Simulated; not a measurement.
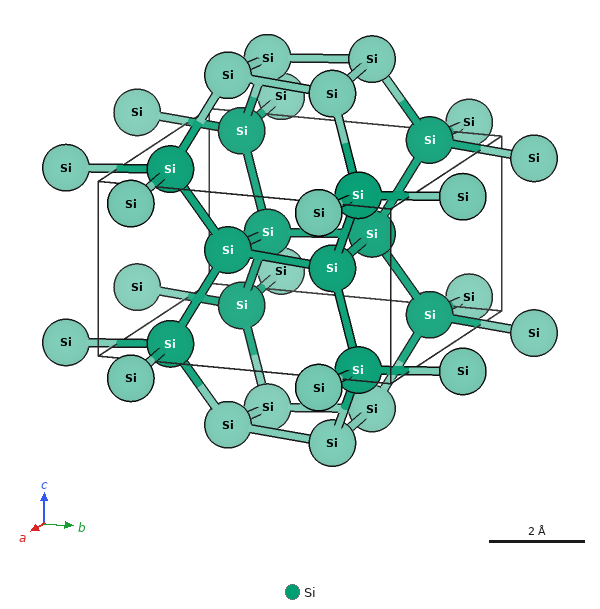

Fig. 1: The structure as given in the input (ball-and-stick view of the cell 2 times as large as that of the calculation, set on its symmetry axes, seen slightly off an axis; neighbours outside the cell are drawn fainter).

# Run report: Si, single-point calculation

System: Si (I-42m, 4 atoms in the cell).
Method: DFT PBE, scalar-relativistic, plane waves, PAW, PAW set soft_1, no spin polarisation.

The structure derives from a Materials Project entry. Figures and captions count atoms from 1; the log counts them from 0 in places.

**Input**
```yaml
crystal:
  lattice:
    - [-3.3178148769, 3.3178148769, 1.9143955111]
    - [3.3178148769, -3.3178148769, 1.9143955111]
    - [3.3178148769, 3.3178148769, -1.9143955111]
  atoms:
    - { symbol: Si, position: [0.1543670534, 0.1543670534, 0.3572210152] }
    - { symbol: Si, position: [0.7971460381, 0.7971460381, 0.6427789848] }
    - { symbol: Si, position: [0.2028539619, 0.8456329466, 0.0] }
    - { symbol: Si, position: [0.8456329466, 0.2028539619, 0.0] }
basis:
  ecutwfc: 420
kpoints:
  mp_grid: { grid: [10, 10, 10] }
hamiltonian:
  xc: pbe
  pseudopotentials: { kind: paw, paw: { folder: soft_1 } }
scf:
  occupations: { method: gaussian, width: 0.05 }
output:
  forces: true
  stress: true
  eigenvalues: true
  write_density: true
  write_potential: true
  elf: true
  volumetric_format: npy
```

Launch command:
```bash
dft run input.yaml --threads 1 --pin off --max-ram 2048MiB --backend cpu --events-out ev --progress --plain --runs-dir out
```

**Log**
```
Engine: dft, x86_64-unknown-linux-gnu
Pseudopotentials: kind: paw
Pseudopotential: Si, paw, valence charge 4, recommended cutoff 420 eV (normal), [file]
Functional definition: PBE
  parameter kappa = 0.804
  parameter beta = 0.06672455060314922
  exchange = pbe_x(kappa = kappa, mu = beta*pi^2/3)
  correlation = pbe_c(beta = beta)
Crystal: 4 atoms, lattice volume = 84.294 Å³
Basis set: ecut = 420 eV, 1655 PW (Γ), exchange–correlation on 72×72×72 points (8 copies of the dense FFT grid, shifted against one another)
Bands: 12, of which v1, the nominal top of the filled ones, is band 8 counted from 1 (7 counted from 0)
Symmetry: 8 space group operations
Space group: I-42m (ITA 121), of the structure as read, at distance tolerance 4.4e-5 Å
k-points: 102 of 1000 (time reversal used)
Non-local potential: Si, projectors of the file, l = 0: 2, l = 1: 2, l = 2: 1
PAW form: soft (Blöchl's): semilocal exchange-correlation on the pseudo side does not see the compensation charge
PAW one-centre angular grid: Si, 110 points (default); XC on 64 Gauss nodes
Initial density: superposition of atomic densities (chi_scale 0.1, normalization cell)
Initial wavefunctions: pseudopotential atomic-orbital guess
Functional: x = pbe(κ = 0.804, μ = 0.2195149727645171), c = pbe(β = 0.06672455060314922)
SCF iter   1: F=—  HF=-2543.227165 eV  |F-HF|=—  |Δ(HF+E_count)|=         —  Δρ=4.52e-2  dr2=1.73e0  ethr=3.10e-3  ⟨swp⟩=7.2  Hψ=9816  notcnv=0
preconditioner: auto → none  [insulator: Δε(μ)=0.610 eV  Ē_g=7.919 eV  σ=0.050 eV  W_gap=1.00  n_scr=16 (ndim 8)  ℏωp=16.2 eV  f_vac=0.000  D(μ)=0.00/eV (n_scr^D=0)  ε∞_Penn≈5.2]
SCF iter   2: F=—  HF=-2542.840762 eV  |F-HF|=—  |Δ(HF+E_count)|=   3.86e-1  Δρ=1.95e-2  dr2=2.61e-1  ethr=3.10e-3  ⟨swp⟩=3.1  Hψ=3235  notcnv=0
SCF iter   3: F=—  HF=-2542.798338 eV  |F-HF|=—  |Δ(HF+E_count)|=   4.24e-2  Δρ=3.32e-3  dr2=1.57e-2  ethr=1.63e-3  ⟨swp⟩=3.0  Hψ=2224  notcnv=0
SCF iter   4: F=—  HF=-2542.794212 eV  |F-HF|=—  |Δ(HF+E_count)|=   4.13e-3  Δρ=7.39e-4  dr2=3.96e-4  ethr=9.83e-5  ⟨swp⟩=2.2  Hψ=2171  notcnv=0
SCF iter   5: F=—  HF=-2542.794270 eV  |F-HF|=—  |Δ(HF+E_count)|=   5.77e-5  Δρ=8.84e-5  dr2=4.04e-6  ethr=2.48e-6  ⟨swp⟩=2.5  Hψ=2053  notcnv=0
SCF iter   6: F=—  HF=-2542.794289 eV  |F-HF|=—  |Δ(HF+E_count)|=   1.88e-5  Δρ=9.99e-6  dr2=7.04e-8  ethr=6.25e-10  ⟨swp⟩=9.9  Hψ=11051  notcnv=0
SCF iter   7: F=-2542.794289 eV  HF=-2542.794289 eV  |F-HF|=2.22e-9  |Δ(HF+E_count)|=   1.21e-7  Δρ=1.45e-6  dr2=1.71e-9  ethr=4.40e-10  ⟨swp⟩=6.8  Hψ=7873  notcnv=0
SCF 1 converged in 7 iterations: F = -2542.794289 eV  dr2 = 1.71e-9
  greatest PAW one-centre occupation: 0.628 electrons in one spin orbital (limit 2), on the Si atom at site 0 (counted from 0), in its partial waves of l = 0
SCF converged after 7 iterations
Free energy (F): -2542.794289 eV
Harris-Foulkes:  -2542.794289 eV  (|F-HF|=2.22e-9)
Internal energy: -2542.794289 eV  (E = F + TS)
E sigma→0 (E₀):  -2542.794289 eV
Entropy (-TS):   -0.000000 eV (-0.000 meV/atom)
Fermi energy:    6.065243 eV
--- Per-component energies (eV) ---
  E_band       = 10.863694
  E_kinetic    = 162.258837
  E_local      = -124.991302  (includes V_loc(G=0)·N_el)
  E_nonlocal   = 91.224382
  E_hartree    = 39.550256
  E_xc         = -225.447446
  E_vxc        = -190.437193  (∫ρ·V_xc dr)
  E_paw        = -2046.204632  (= ΣΔE_a)
  E_vpaw       = -6.291533  (= ΣTr[D̂ρ^β])
  E_aug_tail   = 0.000153  (compensation charges beyond the density's cutoff)
  E_ewald      = -439.184536
  E_smearing   = -0.000000  (= −TS)
  E_closure    = -0.000000  (closes the sum)
  Σ components = -2542.794289   (vs F -2542.794289, Δ=0.00e0)
--- Forces (eV/Å), atoms counted from 1 ---
  atom   1  Si    -0.02898237    -0.02898237     0.19872586
  atom   2  Si     0.02898237     0.02898237     0.19872586
  atom   3  Si     0.02898237    -0.02898237    -0.19872586
  atom   4  Si    -0.02898237     0.02898237    -0.19872586
  max |Σ_I F_I| component: 2.78e-17 eV/Å
--- Stress (GPa, compression-positive) ---
        1.701673       0.000000       0.000000
       -0.000000       1.701673      -0.000000
        0.000000      -0.000000       2.105770
  P = ⅓ Tr σ = 1.8364 GPa (18.364 kbar)
--- Band table (eV; the first three rows and the last of 102) ---
  k-point 0: bands = ["-6.1961", "-1.9519", "0.3269", "0.3269", "2.1292", "4.4213", "4.4213", "5.3764", "7.3314", "7.5085", "7.5085", "8.2270"]
  k-point 1: bands = ["-6.1408", "-2.1852", "0.3374", "0.3708", "2.4203", "4.3566", "4.4077", "5.0235", "7.2143", "7.5025", "7.9084", "8.1601"]
  k-point 2: bands = ["-5.9770", "-2.7335", "0.3852", "0.4969", "3.0715", "4.2080", "4.3446", "4.3917", "6.8192", "7.8528", "8.0471", "8.1235"]
  k-point 101: bands = ["-3.9834", "-3.9834", "-3.2782", "0.8753", "2.9785", "5.4887", "5.9333", "5.9333", "6.5261", "9.1495", "9.3870", "9.9188"]
```

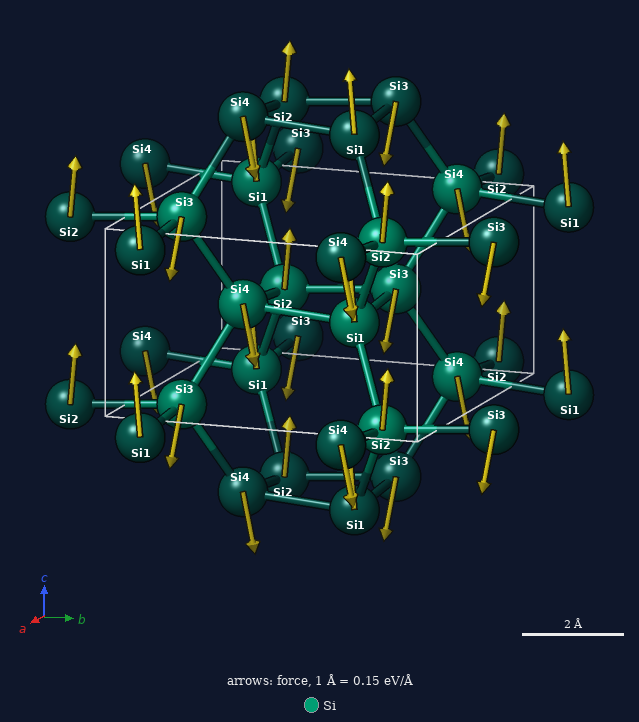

Fig. 2: Forces on the atoms as yellow arrows (ball-and-stick view of the cell 2 times as large as that of the calculation, set on its symmetry axes, seen slightly off an axis; neighbours outside the cell are drawn fainter; atoms are numbered from 1 in the order of the input). The largest act on all 4 Si atoms (0.20 eV/Å). The geometry is not a stationary point of this energy.

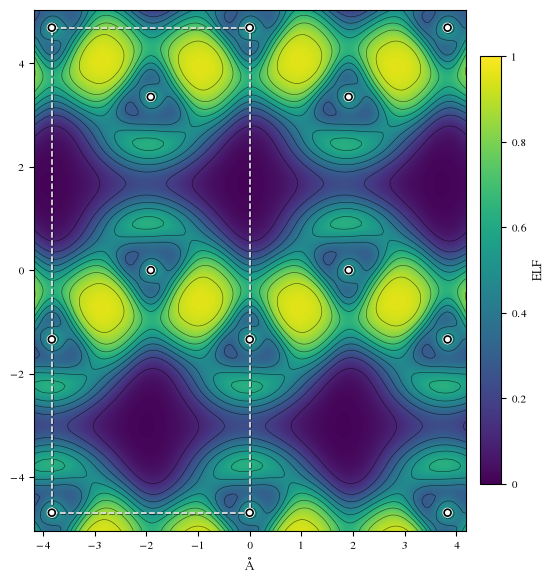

Fig. 3: Electron localisation function on the (110) plane of the conventional cell. Circles mark the nuclei in the plane (Si). The section cuts through Si sites. In a PAW calculation such maps are meaningful between the atoms, not at the nuclei.

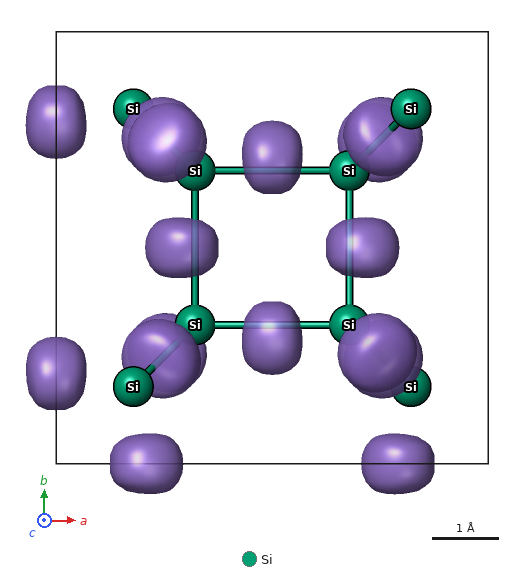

Fig. 4: Isosurface of the ELF at 0.85 (purple), seen along the c axis. Only the valence region is drawn (cores and ρ < 0.01 e/Å³ removed). Sticks mark near contacts. The outline is the cell set on symmetry axes. Profiles from the grid: Si–Si (2.34 Å): the ELF peaks at about 0.95 between the atoms, which marks localised, shared-pair bonding.

**Summary**

```json
{"quantity": "outcome", "value": "converged"}
{"quantity": "space group (tolerance 0.01 Å)", "value": "I-42m (121)"}
{"quantity": "electrons treated", "value": "16"}
{"quantity": "free energy", "value": "−2542.7943 eV"}
{"quantity": "Fermi energy", "value": "6.065 eV"}
{"quantity": "gap on the k-point mesh", "value": "0.28 eV"}
{"quantity": "pressure", "value": "1.84 GPa"}
{"quantity": "largest force (length of the vector)", "value": "0.203 eV/Å"}
{"quantity": "hardware", "value": "1 thread of Intel Xeon (Sapphire Rapids), 64 GiB of memory available, shared host"}
{"quantity": "wall time", "value": "11 s"}
{"quantity": "peak memory", "value": "0.46 GiB"}
```
